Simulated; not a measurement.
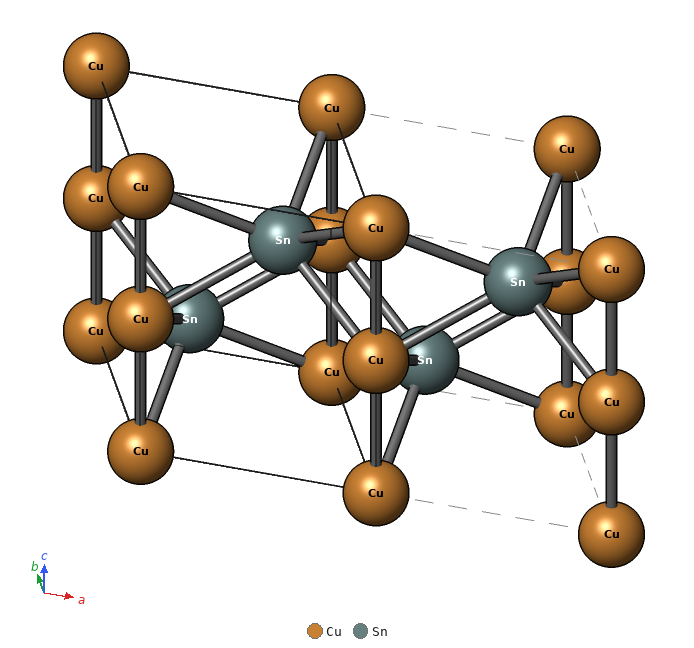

A ball-and-stick rendering, viewed from a general direction. Solid lines give the conventional unit cell, repeated here 2×1×1 times.

CuSn, space group P6_3/mmc (No. 194), a = 4.19 Å, b = 4.19 Å, c = 5.09 Å, α = 90.00°, β = 90.00°, γ = 120.00°.

Computational set-up: unnamed code, DFT PBEsol, scalar-relativistic, plane waves, PAW, plane waves to 420 eV, a 10×10×8 k-point mesh, Gaussian smearing of 0.05 eV, no spin polarisation.

### Predict the gap.

A metal: bands cross the Fermi level.

### Which way would the volume go on relaxing?

The computed pressure is -4.4 GPa (stretched: it would shrink). The stress isn't hydrostatic: its largest component is 5.1 GPa.

The model was built from a structure as deposited in the Crystallography Open Database. Earlier steps of the study, as a rule a relaxation of our own, may have changed the cell and positions, so they can lie some per cent off the listed ones. An electronic-structure calculation with the program was run on it.

At this level of theory the run's own cell isn't at rest (stretched, at -4 GPa), so its distances can differ from those at equilibrium, the more so the softer the solid.

The PBEsol single point behind this (4 atoms in its input) took 4.2 min of wall time on 4 threads of Arm Neoverse V1, with a peak memory of 1.2 GiB. Launch command: `dft run input.yaml --threads 4 --pin off --max-ram 9216MiB --backend cpu --events-out ev --progress --plain --runs-dir out`. The host was shared with other jobs. The program was a development build.
